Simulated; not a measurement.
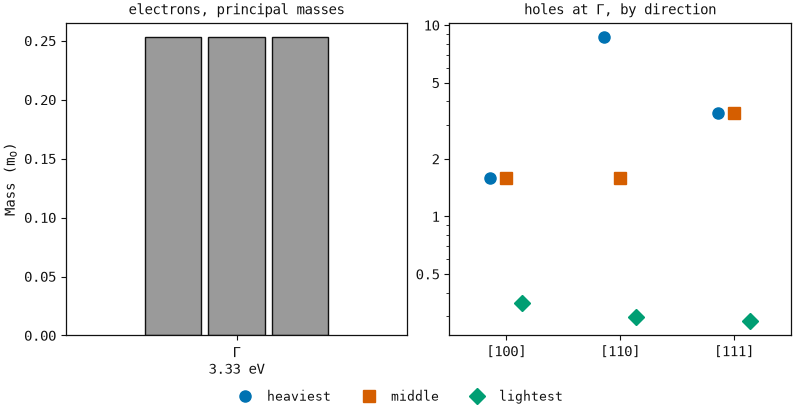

Effective masses at the band extrema of rocksalt NaI, space group Fm-3m (No. 225), 2 atoms in the primitive cell (cubic a = 6.473 Å), in units of the free-electron mass, from finite differences of the levels. Left, the three principal masses of each conduction valley, with its energy above the valence top; right, the masses of the bands that meet at the valence top.

LDA, all-electron LAPW, no spin polarisation, no spin-orbit coupling, 6×6×6 k mesh.

**What are the masses of the lowest valley?**

It lies at Γ, 3.33 eV above the valence top, and is isotropic with m* = 0.253.

**How do the hole masses depend on direction?**

Along [100] 1.58, 1.58 and 0.352; along [110] 8.7, 1.58 and 0.298; along [111] 3.48, 3.48 and 0.283.

Spin-orbit coupling is left out, which matters for I. LDA, GGA and most meta-GGA functionals understate gaps. Without spin-orbit coupling the bands that meet at the top aren't the heavy and light holes of experiment. An understated gap makes light masses too light.

Time and hardware: the run behind this (2 atoms in its input) needed 4 s of wall time on one thread of Arm Neoverse V2, with a peak memory of 0.22 GiB. The host was shared with other jobs. The program was a development build.
